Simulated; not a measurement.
**Run report: C4HF5, geometry relaxation**

The run: geometry relaxation of C4HF5. Method and program: RKS PBE-D4/def2-SVP.

The geometry: force-field start. Figures and captions count atoms from 1; the log counts them from 0 in places.

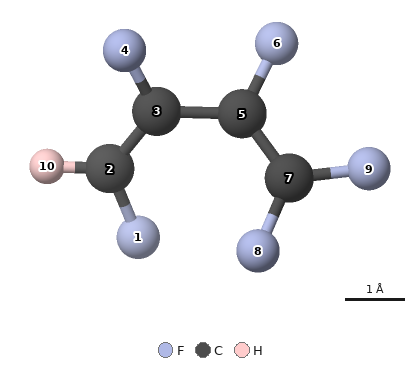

**Figure 1.** The input geometry (ball-and-stick view, seen on its broad side; atoms are numbered from 1 in the order of the input). Bond lengths as drawn: C–C 1.34 to 1.45 Å, C–F 1.28 to 1.37 Å and C–H 1.07 Å.

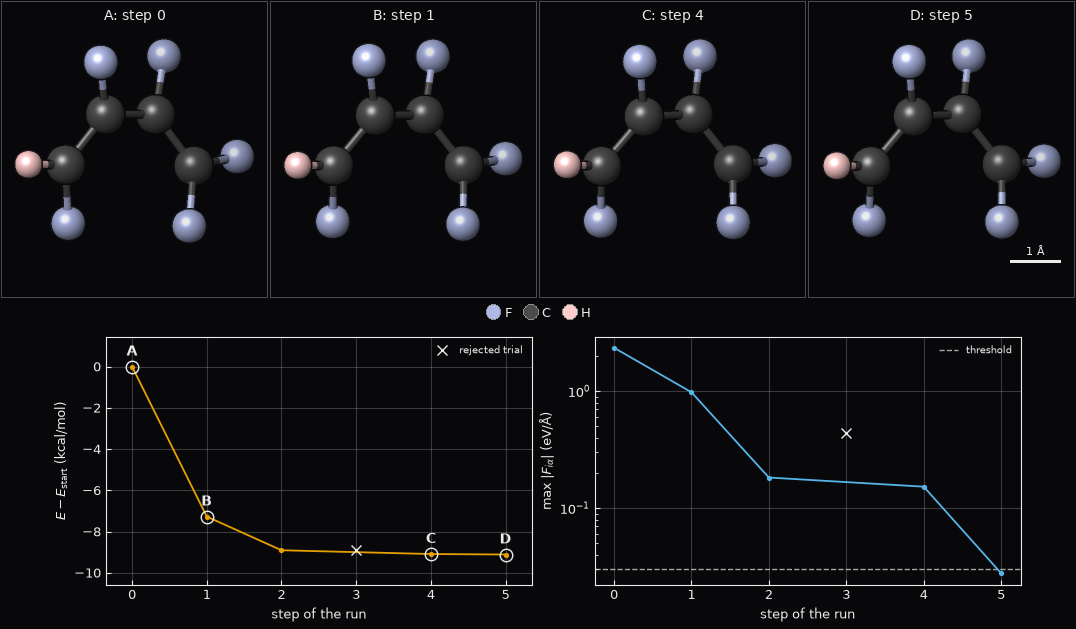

**Figure 2.** Frames of the relaxation (ball-and-stick view, seen at a tilt) above the curves, on which the letters mark them (the first geometry is step 0 here and step 1 in the log).

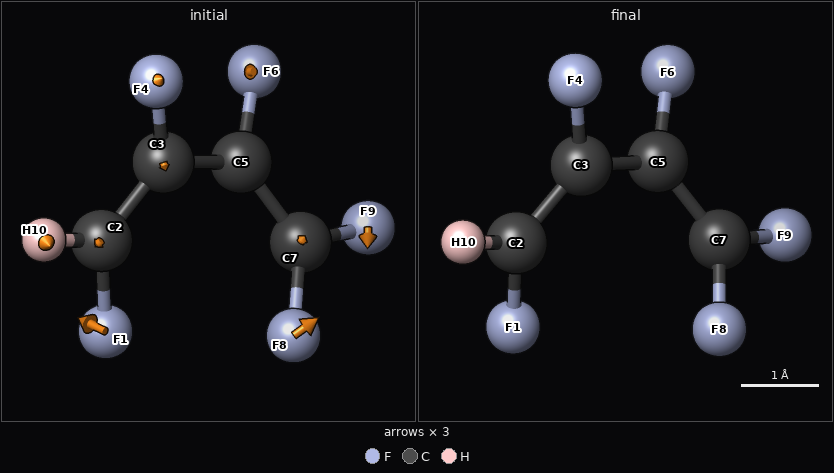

**Figure 3.** Before (left) and after (right) the relaxation, at one scale (ball-and-stick view, seen at a tilt). The orange arrows give the displacements, magnified 3 times. F1 moves most after the best rigid fit: 0.18 Å. By element the largest moves are F 0.18 Å, H 0.09 Å, C 0.05 Å. Distances before and after: C3–F4 1.280 → 1.350 Å, C7–F8 1.370 → 1.319 Å, C7–F9 1.363 → 1.319 Å, C2–H10 1.065 → 1.101 Å. Among the angles that change: F8–C7–F9 119.9° → 112.8°, C5–C7–F9 118.7° → 123.6°, F1–C2–H10 112.1° → 115.1°. After 5 geometry steps the energy has fallen by 9.11 kcal/mol. Largest force component: 2.4 eV/Å at the start, 0.028 eV/Å at the end. The line search rejected the trial step at point 3 (counted from 0) and went back. (Atoms are counted from 1 in the order of the input.)

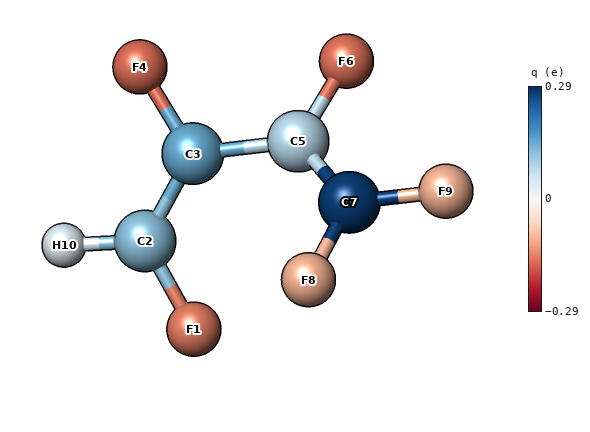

**Figure 4.** Mulliken charges, as the colour of each atom (ball-and-stick view, seen at a tilt; atoms are numbered from 1 in the order of the input; Mulliken charges depend strongly on the basis). By element: F −0.16 to −0.10, C +0.08 to +0.27 and H +0.04 e.

The input and output of the run follow.

Input file
```yaml
crystal:
  periodic: [false, false, false]
  atoms:
    - {symbol: F, position_ang: [0.623100, 1.930800, 0.310000]}
    - {symbol: C, position_ang: [-0.192600, 1.462800, -0.685800]}
    - {symbol: C, position_ang: [-0.634300, 0.199500, -0.725300]}
    - {symbol: F, position_ang: [-1.351100, -0.157800, -1.724300]}
    - {symbol: C, position_ang: [-0.321600, -0.828400, 0.249600]}
    - {symbol: F, position_ang: [-1.317700, -1.703400, 0.466400]}
    - {symbol: C, position_ang: [0.849200, -0.994800, 0.937600]}
    - {symbol: F, position_ang: [1.922700, -0.170500, 0.726700]}
    - {symbol: F, position_ang: [0.938100, -2.008800, 1.844100]}
    - {symbol: H, position_ang: [-0.432600, 2.219300, -1.396100]}
basis:
  gaussian: {orbitals: def2-SVP}
hamiltonian: {xc: pbe, dispersion: d4}
relax: {f_tol: 0.03, max_steps: 200}
```

Launched with:
```bash
dft run in.yaml --threads 4 --pin off --events-out ev --progress --plain --max-ram 11315MiB
```

Log
```
Functional definition: PBE
  name "PBE"
  cite "Perdew, Burke & Ernzerhof, Phys. Rev. Lett. 77, 3865 (1996) doi:10.1103/PhysRevLett.77.3865"
  parent pbe
  parameter kappa = 0.804
  parameter beta = 0.06672455060314922
  exchange = pbe_x(kappa = kappa, mu = beta*pi^2/3)
  correlation = pbe_c(beta = beta)
1430 factors; their error is unknown
mean field evaluation 1: about -17710.3510 eV, gradient 4.4e1 eV
mean field evaluation 2: about -17704.6714 eV, gradient 6.2e1 eV
mean field evaluation 4: about -17714.6591 eV, gradient 3.2e0 eV
mean field evaluation 8: about -17714.6789 eV, gradient 9.6e-2 eV
mean field evaluation 16: about -17714.5693 eV, gradient 2.6e-4 eV
mean field -17714.56929529 eV, -650.9984142356 hartree, gradient 2.8e-5 eV, S^2 0.000000; 0 other end points of the search recorded, 0 dependent functions left out
the calculation of the forces begins
reference -17714.56931513 eV, -650.9984149649 hartree; 35, 35 occupied and 96, 96 virtual orbitals, 1430 factors
relax step   1: F+E_penalty+E_count = -17714.79469464 eV  Δ(F+E_penalty+E_count) = +0.000e0 eV  max|allowed force component| = 2.350e0 eV/Å  Δτ_max = 0.0000 Å  (31 SCF iters, accepted)
these checks for a lower state are left out or cut short: starts, cluster_reference, orbital_swaps, neighbouring_geometries, increment
1430 factors; their error is unknown
mean field -17714.88631161 eV, -651.0100643705 hartree, gradient 1.1e-5 eV, S^2 0.000000; 0 other end points of the search recorded, 0 dependent functions left out
the calculation of the forces begins
reference -17714.88633154 eV, -651.0100651030 hartree; 35, 35 occupied and 96, 96 virtual orbitals, 1430 factors
relax step   2: F+E_penalty+E_count = -17715.11010849 eV  Δ(F+E_penalty+E_count) = -3.154e-1 eV  max|allowed force component| = 9.801e-1 eV/Å  Δτ_max = 0.1203 Å  (32 SCF iters, accepted)
these checks for a lower state are left out or cut short: starts, cluster_reference, orbital_swaps, neighbouring_geometries, increment
1430 factors; their error is unknown
mean field evaluation 32: about -17714.9571 eV, gradient 2.7e-5 eV
mean field -17714.95712396 eV, -651.0126666764 hartree, gradient 2.7e-5 eV, S^2 0.000000; 0 other end points of the search recorded, 0 dependent functions left out
the calculation of the forces begins
reference -17714.95714384 eV, -651.0126674068 hartree; 35, 35 occupied and 96, 96 virtual orbitals, 1430 factors
relax step   3: F+E_penalty+E_count = -17715.18091057 eV  Δ(F+E_penalty+E_count) = -7.080e-2 eV  max|allowed force component| = 1.830e-1 eV/Å  Δτ_max = 0.0500 Å  (32 SCF iters, accepted)
these checks for a lower state are left out or cut short: starts, cluster_reference, orbital_swaps, neighbouring_geometries, increment
1430 factors; their error is unknown
mean field -17714.95540287 eV, -651.0126034273 hartree, gradient 1.3e-5 eV, S^2 0.000000; 0 other end points of the search recorded, 0 dependent functions left out
the calculation of the forces begins
reference -17714.95542284 eV, -651.0126041612 hartree; 35, 35 occupied and 96, 96 virtual orbitals, 1430 factors
relax step   4: F+E_penalty+E_count = -17715.17983962 eV  Δ(F+E_penalty+E_count) = +1.071e-3 eV  max|allowed force component| = 4.375e-1 eV/Å  Δτ_max = 0.1123 Å  (31 SCF iters, rejected (line search))
these checks for a lower state are left out or cut short: starts, cluster_reference, orbital_swaps, neighbouring_geometries, increment
1430 factors; their error is unknown
mean field -17714.96524105 eV, -651.0129649740 hartree, gradient 1.1e-5 eV, S^2 0.000000; 0 other end points of the search recorded, 0 dependent functions left out
the calculation of the forces begins
reference -17714.96526099 eV, -651.0129657065 hartree; 35, 35 occupied and 96, 96 virtual orbitals, 1430 factors
relax step   5: F+E_penalty+E_count = -17715.18885936 eV  Δ(F+E_penalty+E_count) = -7.949e-3 eV  max|allowed force component| = 1.529e-1 eV/Å  Δτ_max = 0.0562 Å  (30 SCF iters, accepted)
these checks for a lower state are left out or cut short: starts, cluster_reference, orbital_swaps, neighbouring_geometries, increment
1430 factors; their error is unknown
mean field -17714.96579497 eV, -651.0129853302 hartree, gradient 1.0e-5 eV, S^2 0.000000; 0 other end points of the search recorded, 0 dependent functions left out
the calculation of the forces begins
reference -17714.96581493 eV, -651.0129860636 hartree; 35, 35 occupied and 96, 96 virtual orbitals, 1430 factors
relax step   6: F+E_penalty+E_count = -17715.18984865 eV  Δ(F+E_penalty+E_count) = -9.893e-4 eV  max|allowed force component| = 2.781e-2 eV/Å  Δτ_max = 0.0298 Å  (33 SCF iters, accepted)
1430 factors; their error is unknown
mean field evaluation 64: about -17715.0788 eV, gradient 5.6e-2 eV
mean field -17714.96579497 eV, -651.0129853302 hartree, gradient 1.5e-5 eV, S^2 0.000000; 1 other end points of the search recorded, 0 dependent functions left out
the calculation of the forces begins
reference -17714.96581493 eV, -651.0129860636 hartree; 35, 35 occupied and 96, 96 virtual orbitals, 1430 factors
Total energy: -17715.18986861 eV, -651.0212198844 hartree
Atom 0 at     0.478359     1.983712     0.395430 Å, force     0.013915    -0.017737    -0.001062 eV/Å
Atom 1 at    -0.189936     1.500971    -0.657898 Å, force    -0.007259     0.016528     0.004525 eV/Å
Atom 2 at    -0.591991     0.210761    -0.716539 Å, force    -0.007044     0.027812     0.001555 eV/Å
Atom 3 at    -1.336331    -0.180048    -1.772449 Å, force     0.010288    -0.003589    -0.025248 eV/Å
Atom 4 at    -0.335473    -0.832469     0.266891 Å, force    -0.010810    -0.000379     0.014851 eV/Å
Atom 5 at    -1.355883    -1.675590     0.525613 Å, force    -0.001247    -0.007383     0.006301 eV/Å
Atom 6 at     0.840999    -1.026570     0.909541 Å, force     0.001183    -0.003839    -0.010403 eV/Å
Atom 7 at     1.924473    -0.307579     0.685637 Å, force     0.008264    -0.012805     0.013047 eV/Å
Atom 8 at     1.023201    -1.949452     1.833434 Å, force     0.008342     0.008020     0.002072 eV/Å
Atom 9 at    -0.374217     2.224965    -1.466760 Å, force    -0.015632    -0.006628    -0.005639 eV/Å
Dipole moment:     0.101897     0.187579    -0.091988 e Å
```

Trajectory as extended XYZ (Å, eV, eV/Å), 6 frames, from step=1 to step=6
```
10
Properties=species:S:1:pos:R:3:forces:R:3 step=1 energy=-17714.79470
F     0.6231    1.9308    0.3100   -0.8636  -0.3661  -0.6111
C    -0.1926    1.4628   -0.6858    1.3087   0.6994   1.7502
C    -0.6343    0.1995   -0.7253    1.9246   0.6241   1.9746
F    -1.3511   -0.1578   -1.7243   -2.0799  -1.0747  -2.3501
C    -0.3216   -0.8284    0.2496    0.6223  -0.2562   0.5391
F    -1.3177   -1.7034    0.4664   -0.0780  -0.2185   0.0552
C     0.8492   -0.9948    0.9376   -0.0044   0.0748  -0.1543
F     1.9227   -0.1705    0.7267   -1.2347  -1.9080   0.8576
F     0.9381   -2.0088    1.8441    0.7140   1.6504  -1.0051
H    -0.4326    2.2193   -1.3961   -0.3089   0.7747  -1.0560
10
Properties=species:S:1:pos:R:3:forces:R:3 step=2 energy=-17715.11011
F     0.5257    1.9770    0.3634   -0.3436  -0.3964  -0.5462
C    -0.1869    1.4878   -0.6851    0.4835   0.4485   0.8139
C    -0.6022    0.2030   -0.7341    0.7525   0.4434   0.9801
F    -1.3938   -0.1621   -1.7237   -0.6488  -0.4590  -0.9132
C    -0.3126   -0.8289    0.2567    0.1047  -0.0703  -0.0669
F    -1.3158   -1.7004    0.4718   -0.0713  -0.0790   0.0942
C     0.8533   -1.0186    0.9280    0.1534   0.0185   0.0573
F     1.9463   -0.2702    0.7195   -0.6949  -0.8135   0.4486
F     0.9666   -1.9756    1.8583    0.3723   0.8127  -0.5960
H    -0.3976    2.2367   -1.4519   -0.1080   0.0949  -0.2718
10
Properties=species:S:1:pos:R:3:forces:R:3 step=3 energy=-17715.18091
F     0.5424    1.9629    0.3544   -0.1368  -0.0209  -0.0265
C    -0.2019    1.5059   -0.6631    0.1830   0.0310  -0.1378
C    -0.6079    0.2140   -0.7185    0.1057   0.0817   0.1344
F    -1.3919   -0.1736   -1.7444    0.0169   0.0214  -0.0015
C    -0.3204   -0.8353    0.2563   -0.1786   0.0610  -0.1426
F    -1.3236   -1.7090    0.4809   -0.0098  -0.0211   0.0329
C     0.8436   -1.0190    0.9227   -0.1231  -0.0157  -0.0192
F     1.9201   -0.2853    0.7474    0.1634   0.0855  -0.0469
F     1.0054   -1.9536    1.8358    0.0484  -0.0907   0.0885
H    -0.3827    2.2416   -1.4686   -0.0693  -0.1322   0.1186
10
Properties=species:S:1:pos:R:3:forces:R:3 step=4 energy=-17715.17984 accepted=F
F     0.4465    1.9688    0.4127    0.2013   0.1316   0.0499
C    -0.1796    1.4966   -0.6678   -0.1586   0.1181   0.1225
C    -0.5921    0.2135   -0.7171   -0.0609  -0.0693  -0.2379
F    -1.3371   -0.1881   -1.7650   -0.0602   0.0000  -0.2020
C    -0.3347   -0.8245    0.2579    0.3520  -0.1520   0.4375
F    -1.3549   -1.6614    0.5305   -0.0567  -0.0466   0.0025
C     0.8448   -1.0204    0.9061   -0.1708  -0.0497  -0.1040
F     1.9407   -0.3221    0.6790   -0.0458   0.0407  -0.0168
F     1.0185   -1.9426    1.8336   -0.0234   0.0199  -0.0165
H    -0.3690    2.2287   -1.4668    0.0230   0.0073  -0.0351
10
Properties=species:S:1:pos:R:3:forces:R:3 step=5 energy=-17715.18886
F     0.5008    1.9869    0.3762   -0.0369   0.0019   0.0002
C    -0.1964    1.5076   -0.6599    0.0549  -0.1529   0.0532
C    -0.5912    0.2143   -0.7172    0.0250   0.0283   0.0481
F    -1.3419   -0.1746   -1.7700    0.0090  -0.0094   0.0248
C    -0.3285   -0.8320    0.2655   -0.0597   0.0377  -0.0801
F    -1.3496   -1.6783    0.5151    0.0240   0.0003   0.0095
C     0.8443   -1.0306    0.9133   -0.0251  -0.0064   0.0375
F     1.9308   -0.3118    0.7104    0.0178   0.0194  -0.0350
F     1.0144   -1.9575    1.8357    0.0070  -0.0141   0.0071
H    -0.3995    2.2246   -1.4661   -0.0160   0.0952  -0.0653
10
Properties=species:S:1:pos:R:3:forces:R:3 step=6 energy=-17715.18985
F     0.4784    1.9837    0.3954    0.0139  -0.0177  -0.0011
C    -0.1899    1.5010   -0.6579   -0.0073   0.0165   0.0045
C    -0.5920    0.2108   -0.7165   -0.0070   0.0278   0.0016
F    -1.3363   -0.1800   -1.7724    0.0103  -0.0036  -0.0252
C    -0.3355   -0.8325    0.2669   -0.0108  -0.0004   0.0149
F    -1.3559   -1.6756    0.5256   -0.0012  -0.0074   0.0063
C     0.8410   -1.0266    0.9095    0.0012  -0.0038  -0.0104
F     1.9245   -0.3076    0.6856    0.0083  -0.0128   0.0130
F     1.0232   -1.9495    1.8334    0.0083   0.0080   0.0021
H    -0.3742    2.2250   -1.4668   -0.0156  -0.0066  -0.0056
```

Results in brief

- outcome: converged
- total energy: −17715.1899 eV
- mean-field energy: −17714.9658 eV
- dispersion energy: −0.2241 eV
- SCF solution under orbital rotations: stable
- largest force (length of the vector) at the end: 0.029 eV/Å
- dipole moment: 1.12 D
- hardware: 4 threads of Arm Neoverse V1, 23 GiB of memory available, shared host
- wall time: 9.5 s (CPU time 36 s)
- peak memory: 0.18 GiB
